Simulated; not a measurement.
**Single-point calculation of C₅H₁₁F₃Si**

- system: C₅H₁₁F₃Si, SMILES CC(C)(C)C[Si](F)(F)F
- method: RKS PBE0-D4/def2-TZVPP

The geometry comes from this level: PBE0-D4/def2-TZVP.

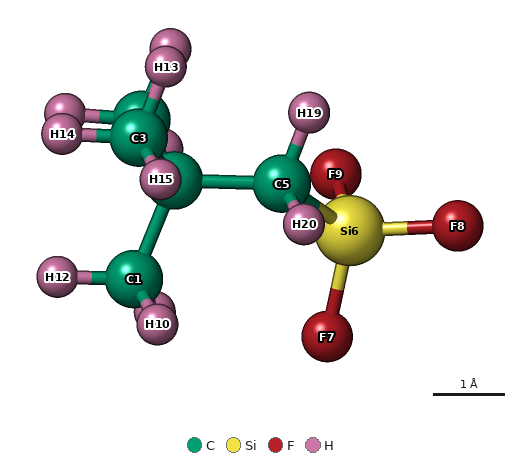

**Figure 1.** The structure (ball-and-stick view, seen at a tilt; atoms are numbered from 1 in the order of the input).

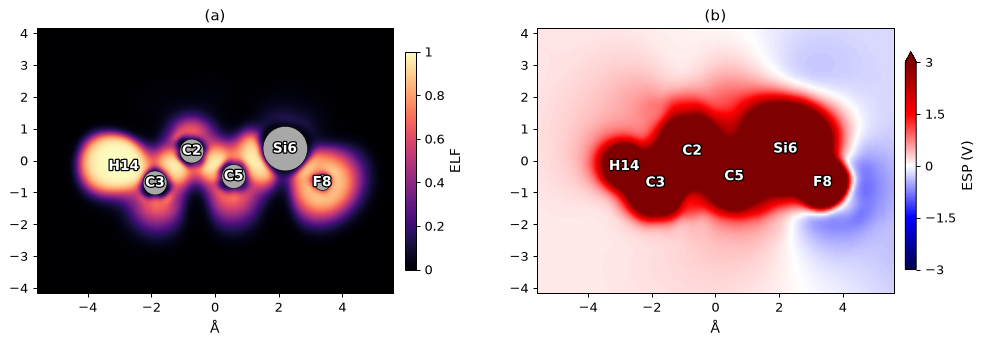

**Figure 2.** (a) electron localisation function; (b) molecular electrostatic potential on the plane of atoms C5, Si6 and F8. Grey discs, where drawn, cover atomic cores. Atoms in the plane: C, Si, F and H. Si–F (1.58 Å): the ELF peaks at about 0.85 between the atoms. C–H (1.09 Å): the ELF climbs to about 1 towards the hydrogen, as it does in any bond to H (a covalent bond by its length).

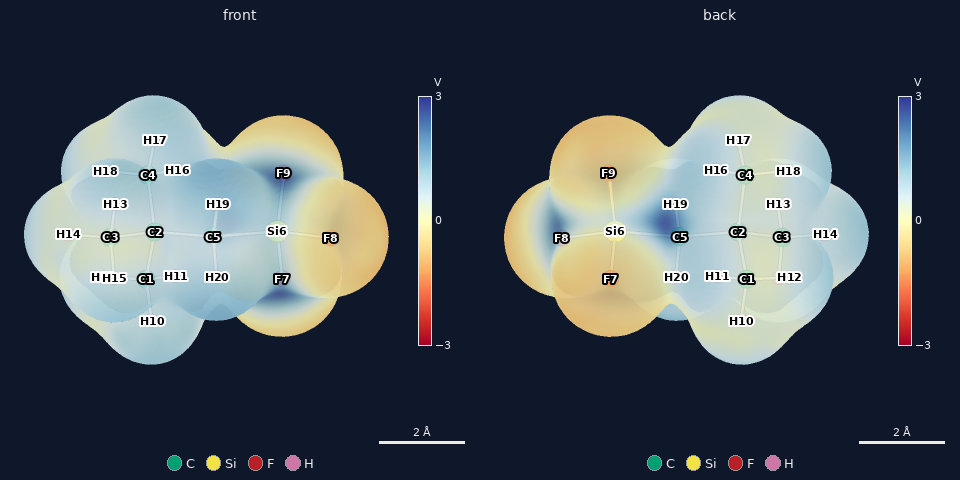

**Figure 3.** The electrostatic potential painted on the density surface at 0.004 e/bohr³, seen at a tilt and from behind; the colour scale runs from red (negative) to blue (positive). A positive charge is drawn to the negative regions and a negative charge to the positive ones.

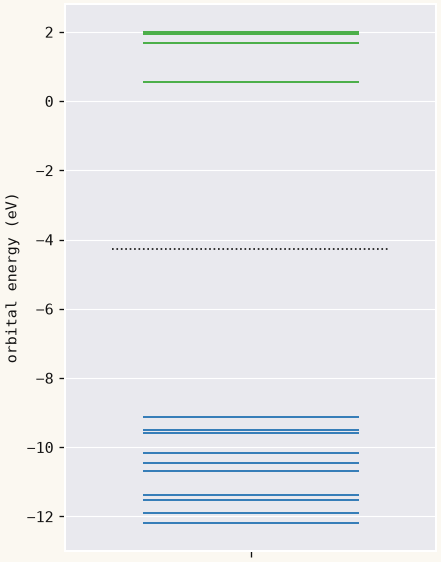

**Figure 4.** Orbital energies near the frontier; the dotted line parts filled from empty levels, and levels within 0.02 eV of each other stand side by side. Highest filled −9.12 eV, lowest empty 0.56 eV, 9.68 eV apart.

The input that produced these results follows, with the program's output.

### Input file
```yaml
crystal:
  periodic: [false, false, false]
  atoms:
    - {symbol: C, position_ang: [0.149412, -1.054258, -1.230500]}
    - {symbol: C, position_ang: [0.392852, -0.358360, 0.106058]}
    - {symbol: C, position_ang: [1.868471, -0.495432, 0.476607]}
    - {symbol: C, position_ang: [-0.455326, -1.017374, 1.190578]}
    - {symbol: C, position_ang: [0.068290, 1.144021, 0.001846]}
    - {symbol: Si, position_ang: [-1.631463, 1.701351, -0.421630]}
    - {symbol: F, position_ang: [-2.133944, 1.195894, -1.832876]}
    - {symbol: F, position_ang: [-1.668485, 3.281278, -0.468777]}
    - {symbol: F, position_ang: [-2.725787, 1.255652, 0.628783]}
    - {symbol: H, position_ang: [0.731726, -0.588536, -2.030355]}
    - {symbol: H, position_ang: [-0.902719, -1.022773, -1.522495]}
    - {symbol: H, position_ang: [0.445892, -2.104483, -1.169518]}
    - {symbol: H, position_ang: [2.080687, -0.012206, 1.434290]}
    - {symbol: H, position_ang: [2.149225, -1.548544, 0.562009]}
    - {symbol: H, position_ang: [2.509191, -0.037159, -0.281782]}
    - {symbol: H, position_ang: [-1.520914, -0.986600, 0.951841]}
    - {symbol: H, position_ang: [-0.315611, -0.523803, 2.156282]}
    - {symbol: H, position_ang: [-0.171652, -2.066414, 1.307327]}
    - {symbol: H, position_ang: [0.311919, 1.637486, 0.951838]}
    - {symbol: H, position_ang: [0.726634, 1.609659, -0.743125]}
basis:
  gaussian: {orbitals: def2-TZVPP}
hamiltonian: {xc: pbe0, dispersion: d4}
output: {orbitals: {seedname: orbitals}}
```

Launched with:
```bash
dft run in.yaml --threads 4 --pin off --events-out ev --progress --plain --max-ram 41984MiB --backend cuda --devices 0, --max-vram 37GiB
```

### The program's output
```
Functional definition: PBE0
  name "PBE0"
  cite "Adamo & Barone, J. Chem. Phys. 110, 6158 (1999) doi:10.1063/1.478522"
  cite "Perdew, Burke & Ernzerhof, Phys. Rev. Lett. 77, 3865 (1996) doi:10.1103/PhysRevLett.77.3865"
  parent pbe
  parameter a = 0.25
  parameter kappa = 0.804
  parameter beta = 0.06672455060314922
  exchange = (1 - a)*pbe_x(kappa = kappa, mu = beta*pi^2/3) + a*exact_x
  correlation = pbe_c(beta = beta)
2308 factors; their error is unknown
mean field evaluation 1: about -21371.3874 eV, gradient 9.0e1 eV
mean field evaluation 2: about -21361.7794 eV, gradient 1.1e2 eV
mean field evaluation 4: about -21387.5734 eV, gradient 4.5e0 eV
mean field evaluation 8: about -21387.6160 eV, gradient 5.4e-2 eV
mean field evaluation 16: about -21387.6382 eV, gradient 1.1e-4 eV
mean field -21387.63824659 eV, -785.9812085002 hartree, gradient 4.5e-5 eV, S^2 0.000000; 0 other end points of the search recorded, 0 dependent functions left out
reference -21387.63828425 eV, -785.9812098843 hartree; 41, 41 occupied and 403, 403 virtual orbitals, 2308 factors
Total energy: -21388.09495702 eV, -785.9979922991 hartree
```

### Summary

| quantity | value |
| --- | --- |
| outcome | converged |
| total energy | −21388.0950 eV |
| mean-field energy | −21387.6383 eV |
| dispersion energy | −0.4567 eV |
| SCF solution under orbital rotations | stable |
| HOMO | −9.12 eV |
| LUMO | 0.56 eV |
| hardware | 4 CPU threads and a GPU, shared host |
| wall time | 2.7 s (CPU time 3.5 s) |
| peak memory | 0.92 GiB |

Hardware: one NVIDIA H100 GPU, with 4 threads of AMD EPYC 7R13. The machine and GPU were shared with other jobs. The program was a development build.
